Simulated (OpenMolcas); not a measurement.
## Run report: Mn⁴⁺, multiconfigurational calculation

System: Mn⁴⁺, among 4 point charges of −2 e at 1.88 Å, tetrahedron (Td), whose field is part of the energies.
Method: state-averaged CASSCF, active space 3 electrons in the shell 3d, basis ANO-RCC-VTZP, DKH2 scalar Hamiltonian, spin-orbit coupling by RASSI with atomic mean-field integrals (OpenMolcas).

### Input
```
&GATEWAY
Coord
1

Mn 0.0 0.0 0.0
Basis=ANO-RCC-VTZP
Group=NoSym
NoMove
AngMom=0.0 0.0 0.0
AMFI
XField
4 Angstrom 0
1.085419 1.085419 1.085419 -2.000000
1.085419 -1.085419 -1.085419 -2.000000
-1.085419 1.085419 -1.085419 -2.000000
-1.085419 -1.085419 1.085419 -2.000000
&SEWARD
&RASSCF
FileOrb=start.orb
Symmetry=1
Spin=4
nActEl=3 0 0
Inactive=9
Ras2=5
CIRoot=10 10 1
SDav=10
CIMx=300
Iter=120 100
PrWF=0.3
OrbListing=Nothing
MaxOrb=0
>>> COPY $Project.JobIph JOB001
&RASSCF
FileOrb=start.orb
Symmetry=1
Spin=2
nActEl=3 0 0
Inactive=9
Ras2=5
CIRoot=40 40 1
SDav=40
CIMx=300
Iter=120 100
PrWF=0.3
OrbListing=Nothing
MaxOrb=0
>>> COPY $Project.JobIph JOB002
&RASSI
NrOfJobIphs=2 10 40
1 2 3 4 5 6 7 8 9 10
1 2 3 4 5 6 7 8 9 10 11 12 13 14 15 16 17 18 19 20 21 22 23 24 25 26 27
28 29 30 31 32 33 34 35 36 37 38 39 40
IphNames
JOB001
JOB002
EJob
SpinOrbit
DIPRint=1.0
SOCoupling=1000.0
Subsets=2
Property=9
'ANGMOM' 1 'ANGMOM' 2 'ANGMOM' 3 'MLTPL  1' 1 'MLTPL  1' 2 'MLTPL  1' 3
'AMFI' 1 'AMFI' 2 'AMFI' 3
SOProperty=3
'ANGMOM' 1 'ANGMOM' 2 'ANGMOM' 3
```

The file start.orb holds starting orbitals from an earlier step. A driver script formed the levels outside the program, from RASSI's spin-orbit matrix and the active-space energies, averaged over the components of each term or state.

Hardware: 1 thread of Arm Neoverse V1, 24 GiB of memory available, shared host.

Run as:
```bash
OMP_NUM_THREADS=1 MOLCAS_MEM=1689 MOLCAS_PROJECT=a pymolcas a.inp > a.log  # once for each step of the input, in one work folder
```

### Output (extracts)
```
--- SEWARD ---
Basis set label: MN.ANO-RCC...6S5P3D2F1G.

      Electronic valence basis set:
      ------------------
      Associated Effective Charge  25.000000 au
      Associated Actual Charge     25.000000 au
      Nuclear Model: Point charge

      Shell  nPrim  nBasis  Cartesian Spherical Contaminant
         s      21       6        X
         p      15       5        X
         d      10       3                 X
         f       6       2                 X
         g       4       1                 X
                  Relativistic Douglas-Kroll-Hess integrals:
                    - DKH order of Hamiltonian: 2
                    - DKH order of Properties : 0
                  Atomic mean-field integrals
--- RASSCF ---
Wave function specifications:
      -----------------------------

      Number of closed shell electrons          18
      Number of electrons in active shells       3
      Max number of holes in RAS1 space          0
      Max nr of electrons in RAS3 space          0
      Number of inactive orbitals                9
      Number of active orbitals                  5
      Number of secondary orbitals              45
      Spin quantum number                      1.5
      State symmetry                             1
Orbital specifications:
      -----------------------

      Symmetry species                           1
                                                 a
      Frozen orbitals                            0
      Inactive orbitals                          9
      Active orbitals                            5
      RAS1 orbitals                              0
      RAS2 orbitals                              5
      RAS3 orbitals                              0
      Secondary orbitals                        45
      Deleted orbitals                           0
      Number of basis functions                 59
      Number of CSFs                            10
      Number of root(s) required                10
      Iter CI   SX   CI       RASSCF       Energy    max ROT     max BLB   max BLB  Level Ln srch  Step   QN
          iter iter root      energy       change     param      element    value   shift minimum  type update
 Nr of preliminary CI iterations:   1
      Total energies have been shifted. Add                -1000.00 au
        1   1   11    0  -162.12631751    0.00E+00  -2.28E-01*   8  22 1 -5.90E-01*  0.00   0.00    SX    NO
        2   1   13    0  -162.51805507   -3.92E-01*  2.95E-02    7  21 1  2.25E-01*  0.00   0.00    SX    NO
        3   1   12    0  -162.53885677   -2.08E-02*  2.20E-02    8  22 1 -6.89E-02*  0.00   0.00    SX    NO
        4   1   12    0  -162.54222300   -3.37E-03* -1.15E-02    9  23 1  3.39E-02*  0.00   0.00    SX    NO
        5   1   11    0  -162.54285708   -6.34E-04* -4.25E-03    9  23 1 -1.48E-02*  0.00   0.68    QN   YES
        6   1    9    0  -162.54305123   -1.94E-04* -5.00E-04    7  21 1 -5.74E-04*  0.00   1.02    QN   YES
        7   1    8    0  -162.54305177   -5.35E-07*  2.20E-04    7  21 1  2.32E-04*  0.00   0.65    QN   YES
        8   1    6    0  -162.54305198   -2.20E-07*  1.58E-05    6  17 1 -1.36E-05   0.00   0.99    QN   YES
        9   1    6    0  -162.54305199   -7.06E-10  -4.99E-06   12  34 1 -5.53E-06   0.00   0.75    QN   YES
      Convergence after  9 iterations
       10   1    6    0  -162.54305199   -1.41E-10  -4.99E-06    8  13 1  1.44E-06   0.00   0.75    QN   YES
      Natural orbitals and occupation numbers for root  1
      sym 1:   0.030419   0.969581   0.969581   0.030419   1.000000
      Natural orbitals and occupation numbers for root  2
      sym 1:   0.910807   0.089193   1.000000   0.910807   0.089193
      Natural orbitals and occupation numbers for root  3
      sym 1:   0.064642   0.064642   1.000000   0.935358   0.935358
::    RASSCF root number  1 Total energy:  -1162.57409322
::    RASSCF root number  2 Total energy:  -1162.57409322
::    RASSCF root number  3 Total energy:  -1162.57409322
::    RASSCF root number  4 Total energy:  -1162.56908296
::    RASSCF root number  5 Total energy:  -1162.56908296
::    RASSCF root number  6 Total energy:  -1162.56908296
::    RASSCF root number  7 Total energy:  -1162.56285298
::    RASSCF root number  8 Total energy:  -1162.47937944
::    RASSCF root number  9 Total energy:  -1162.47937944
::    RASSCF root number 10 Total energy:  -1162.47937944
--- RASSCF ---
Wave function specifications:
      -----------------------------

      Number of closed shell electrons          18
      Number of electrons in active shells       3
      Max number of holes in RAS1 space          0
      Max nr of electrons in RAS3 space          0
      Number of inactive orbitals                9
      Number of active orbitals                  5
      Number of secondary orbitals              45
      Spin quantum number                      0.5
      State symmetry                             1
Orbital specifications:
      -----------------------

      Symmetry species                           1
                                                 a
      Frozen orbitals                            0
      Inactive orbitals                          9
      Active orbitals                            5
      RAS1 orbitals                              0
      RAS2 orbitals                              5
      RAS3 orbitals                              0
      Secondary orbitals                        45
      Deleted orbitals                           0
      Number of basis functions                 59
      Number of CSFs                            40
      Number of root(s) required                40
      Iter CI   SX   CI       RASSCF       Energy    max ROT     max BLB   max BLB  Level Ln srch  Step   QN
          iter iter root      energy       change     param      element    value   shift minimum  type update
 Nr of preliminary CI iterations:   1
      Total energies have been shifted. Add                -1000.00 au
        1   1   11    0  -162.41014317    0.00E+00  -1.45E-02   12  29 1 -1.24E-02*  0.00   0.00    SX    NO
        2   1   11    0  -162.41086598   -7.23E-04*  5.03E-03    7  22 1 -1.27E-02*  0.00   0.00    SX    NO
        3   1   10    0  -162.41095209   -8.61E-05*  2.68E-03    7  22 1  4.59E-03*  0.00   0.00    SX    NO
        4   1   10    0  -162.41097095   -1.89E-05*  1.26E-03    7  22 1 -2.43E-03*  0.00   0.00    SX    NO
        5   1    9    0  -162.41097558   -4.63E-06* -4.08E-04    7  22 1  1.16E-03*  0.00   0.67    QN   YES
        6   1    6    0  -162.41097714   -1.56E-06* -1.51E-05    7  22 1  1.19E-05   0.00   1.00    QN   YES
        7   1    6    0  -162.41097714   -6.95E-10   4.86E-06    7  22 1 -7.24E-06   0.00   0.68    QN   YES
      Convergence after  7 iterations
        8   1    6    0  -162.41097714   -2.00E-10   4.86E-06    9  11 1 -2.56E-07   0.00   0.68    QN   YES
      Natural orbitals and occupation numbers for root  1
      sym 1:   0.329852   1.169714   0.432436   0.357482   0.710517
      Natural orbitals and occupation numbers for root  2
      sym 1:   0.416661   0.314077   0.389031   1.169714   0.710517
      Natural orbitals and occupation numbers for root  3
      sym 1:   0.539949   0.478115   0.490301   0.814616   0.677018
::    RASSCF root number  1 Total energy:  -1162.47967584
::    RASSCF root number  2 Total energy:  -1162.47967584
::    RASSCF root number  3 Total energy:  -1162.47924810
::    RASSCF root number  4 Total energy:  -1162.47924810
::    RASSCF root number  5 Total energy:  -1162.47924810
::    RASSCF root number  6 Total energy:  -1162.47778835
::    RASSCF root number  7 Total energy:  -1162.47778835
::    RASSCF root number  8 Total energy:  -1162.47778835
::    RASSCF root number  9 Total energy:  -1162.47624400
::    RASSCF root number 10 Total energy:  -1162.45037265
::    RASSCF root number 11 Total energy:  -1162.45037265
::    RASSCF root number 12 Total energy:  -1162.45037265
::    RASSCF root number 13 Total energy:  -1162.44881249
::    RASSCF root number 14 Total energy:  -1162.44881249
::    RASSCF root number 15 Total energy:  -1162.44881249
::    RASSCF root number 16 Total energy:  -1162.44778300
::    RASSCF root number 17 Total energy:  -1162.44778300
::    RASSCF root number 18 Total energy:  -1162.44775384
::    RASSCF root number 19 Total energy:  -1162.44775384
::    RASSCF root number 20 Total energy:  -1162.44775384
::    RASSCF root number 21 Total energy:  -1162.44317964
::    RASSCF root number 22 Total energy:  -1162.44317964
::    RASSCF root number 23 Total energy:  -1162.44317964
::    RASSCF root number 24 Total energy:  -1162.43654608
::    RASSCF root number 25 Total energy:  -1162.43654608
::    RASSCF root number 26 Total energy:  -1162.43533286
::    RASSCF root number 27 Total energy:  -1162.43533286
::    RASSCF root number 28 Total energy:  -1162.43533286
::    RASSCF root number 29 Total energy:  -1162.35846511
::    RASSCF root number 30 Total energy:  -1162.35846511
--- RASSI ---
SPIN-FREE ENERGIES:
  (Shifted by EMIN (a.u.) =      -1162.5740932186)

 SF State       Relative EMIN(au)   Rel lowest level(eV)    D:o, cm**(-1)      L_eff

     1             0.0000000000        0.0000000000              0.0000         3.0
     2             0.0000000000        0.0000000000              0.0000         3.0
     3             0.0000000000        0.0000000000              0.0000         3.0
     4             0.0050102559        0.1363360086           1099.6241         3.0
     5             0.0050102559        0.1363360086           1099.6241         3.0
     6             0.0050102559        0.1363360086           1099.6241         3.0
     7             0.0112402336        0.3058623384           2466.9461         3.0
    11             0.0944173820        2.5692278495          20722.2201         4.0
    12             0.0944173820        2.5692278495          20722.2201         4.0
    10             0.0947137765        2.5772931543          20787.2712         1.0
     8             0.0947137765        2.5772931543          20787.2712         1.0
     9             0.0947137765        2.5772931543          20787.2712         1.0
    13             0.0948451175        2.5808671253          20816.0972         4.0
    14             0.0948451175        2.5808671253          20816.0972         4.0
    15             0.0948451175        2.5808671253          20816.0972         4.0
    16             0.0963048697        2.6205890059          21136.4758         4.0
    17             0.0963048697        2.6205890059          21136.4758         4.0
    18             0.0963048697        2.6205890059          21136.4758         4.0
    19             0.0978492165        2.6626128236          21475.4207         4.0
    20             0.1237205649        3.3666080771          27153.5254         3.0
    21             0.1237205649        3.3666080771          27153.5254         3.0
    22             0.1237205649        3.3666080771          27153.5254         3.0
    23             0.1252807263        3.4090622333          27495.9412         5.0
    24             0.1252807263        3.4090622333          27495.9412         5.0
    25             0.1252807263        3.4090622333          27495.9412         5.0
    26             0.1263102229        3.4370762622          27721.8896         4.9
    27             0.1263102229        3.4370762622          27721.8896         4.9
    28             0.1263393736        3.4378694936          27728.2875         4.8
    29             0.1263393736        3.4378694936          27728.2875         4.8
    30             0.1263393736        3.4378694936          27728.2875         4.8
    31             0.1309135784        3.5623399457          28732.2094         4.0
    32             0.1309135784        3.5623399457          28732.2094         4.0
    33             0.1309135784        3.5623399457          28732.2094         4.0
    34             0.1375471351        3.7428482206          30188.1068         2.1
    35             0.1375471351        3.7428482206          30188.1068         2.1
    36             0.1387603541        3.7758615912          30454.3776         2.3
    37             0.1387603541        3.7758615912          30454.3776         2.3
    38             0.1387603541        3.7758615912          30454.3776         2.3
    39             0.2156281072        5.8675397106          47324.8993         3.0
    40             0.2156281072        5.8675397106          47324.8993         3.0
Eigenvalues of complex Hamiltonian:
   -----------------------------------
  (Shifted by EMIN (a.u.) =      -1162.5740932186)

 SO State       Relative EMIN(au)   Rel lowest level(eV)    D:o, cm**(-1)     J-value

     1            -0.0025095276        0.0000000000              0.0000         1.6
     2            -0.0025095276        0.0000000000              0.0000         1.8
     3            -0.0025095276        0.0000000000              0.0000         1.6
     4            -0.0025095276        0.0000000000              0.0000         1.4
     5            -0.0017051502        0.0218882228            176.5404         2.1
     6            -0.0017051502        0.0218882228            176.5404         2.1
     7             0.0001730553        0.0729967990            588.7589         2.6
     8             0.0001730553        0.0729967990            588.7589         2.6
     9             0.0001730553        0.0729967990            588.7589         2.7
    10             0.0001730553        0.0729967990            588.7589         2.6
    11             0.0020126396        0.1230544386            992.5010         3.3
    12             0.0020126396        0.1230544386            992.5010         3.3
    13             0.0043628859        0.1870078969           1508.3204         2.6
    14             0.0043628859        0.1870078969           1508.3204         2.6
    15             0.0043906676        0.1877638770           1514.4178         2.5
    16             0.0043906676        0.1877638770           1514.4178         2.6
    17             0.0043906676        0.1877638770           1514.4178         2.6
    18             0.0043906676        0.1877638770           1514.4178         2.6
    19             0.0057784610        0.2255276586           1819.0032         3.2
    20             0.0057784610        0.2255276586           1819.0032         3.2
    21             0.0064333062        0.2433469025           1962.7251         3.8
    22             0.0064333062        0.2433469025           1962.7251         3.8
    23             0.0064333062        0.2433469025           1962.7251         2.9
    24             0.0064333062        0.2433469025           1962.7251         2.9
    25             0.0120315430        0.3956826883           3191.3961         2.9
    26             0.0120315430        0.3956826883           3191.3961         3.5
    27             0.0120315430        0.3956826883           3191.3961         3.5
    28             0.0120315430        0.3956826883           3191.3961         2.9
    29             0.0929141422        2.5966103348          20943.0747         0.4
    30             0.0929141422        2.5966103348          20943.0747         0.4
    31             0.0933339419        2.6080336667          21035.2101         2.5
    32             0.0933339419        2.6080336667          21035.2101         2.5
    33             0.0933339419        2.6080336667          21035.2101         3.1
    34             0.0933339419        2.6080336667          21035.2101         3.1
    35             0.0933969114        2.6097471535          21049.0303         2.8
    36             0.0933969114        2.6097471535          21049.0303         2.8
    37             0.0936220684        2.6158739892          21098.4466         1.4
    38             0.0936220684        2.6158739892          21098.4466         1.5
    39             0.0936220684        2.6158739892          21098.4466         1.2
    40             0.0936220684        2.6158739892          21098.4466         1.4
    41             0.0952156923        2.6592387036          21448.2066         2.9
Weights of the five most important spin-orbit-free states for each spin-orbit state.

 SO State  Total energy (au)           Spin-free states, spin, and weights
 -------------------------------------------------------------------------------------------------------
    1        -0.002510       3 1.5  0.3853    2 1.5  0.2814    1 1.5  0.2127    4 1.5  0.0622    6 1.5  0.0390
    2        -0.002510       2 1.5  0.4291    1 1.5  0.2283    3 1.5  0.2220    4 1.5  0.0552    6 1.5  0.0339
    3        -0.002510       1 1.5  0.3388    2 1.5  0.3131    3 1.5  0.2275    5 1.5  0.0659    6 1.5  0.0295
    4        -0.002510       1 1.5  0.3927    3 1.5  0.3378    2 1.5  0.1489    6 1.5  0.0546    5 1.5  0.0459
    5        -0.001705       3 1.5  0.3220    2 1.5  0.3220    1 1.5  0.3220    5 1.5  0.0113    6 1.5  0.0113
    6        -0.001705       3 1.5  0.3220    2 1.5  0.3220    1 1.5  0.3220    6 1.5  0.0113    4 1.5  0.0113
    7         0.000173       3 1.5  0.4099    1 1.5  0.2756    2 1.5  0.1775    4 1.5  0.0496    6 1.5  0.0436
    8         0.000173       3 1.5  0.4191    2 1.5  0.2338    1 1.5  0.2101    4 1.5  0.0506    5 1.5  0.0430
    9         0.000173       2 1.5  0.4557    1 1.5  0.2951    3 1.5  0.1122    5 1.5  0.0497    6 1.5  0.0430
   10         0.000173       1 1.5  0.3699    2 1.5  0.2837    3 1.5  0.2094    6 1.5  0.0513    5 1.5  0.0450
   11         0.002013       1 1.5  0.3042    3 1.5  0.3042    2 1.5  0.3042    4 1.5  0.0289    6 1.5  0.0289
   12         0.002013       1 1.5  0.3042    3 1.5  0.3042    2 1.5  0.3042    6 1.5  0.0289    4 1.5  0.0289
```

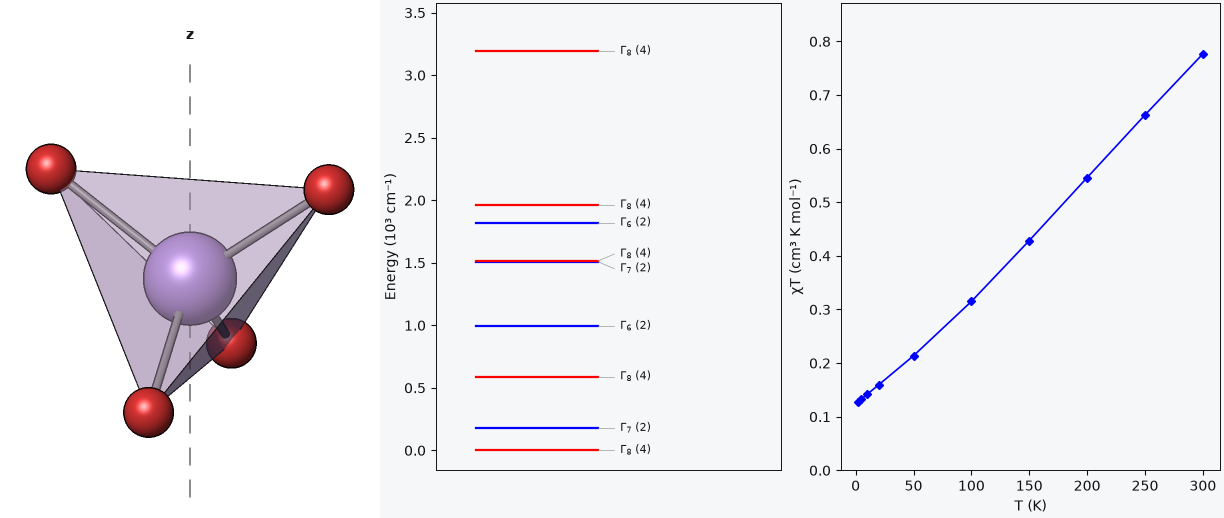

Fig. 1: Mn⁴⁺ (3d³) among 4 point charges of −2 e at 1.88 Å, arranged as: tetrahedron (Td), with its levels and susceptibility. Labels give the representation in O, Td, D4 or D3 as the site allows (double group for half-integer spin) where it could be assigned and, in brackets, the degeneracy; spin-free states, where drawn, share the zero of the spin-orbit levels. Powder susceptibility by Van Vleck's formula. The ground level is Γ₈, 4-fold degenerate, 100 % from states of spin multiplicity 4. The next level lies at 177 cm⁻¹ (Γ₇). χT is 0.128 cm³ K mol⁻¹ at 2 K and 0.777 at 300 K, an effective moment of 2.49 μB.

### Results in brief

- outcome: converged
- energy of the lowest spin-free term: −1162.57409 hartree
- energy of the lowest spin-orbit level: −1162.57660 hartree
- largest spread among components of a term: 0.0 cm⁻¹
- wall time: 12 s

### Notes

Without dynamic correlation the splittings between terms come out too large, often by 20 to 50 %. Caveats: point charges lack covalency, field too small at true ligand charges.
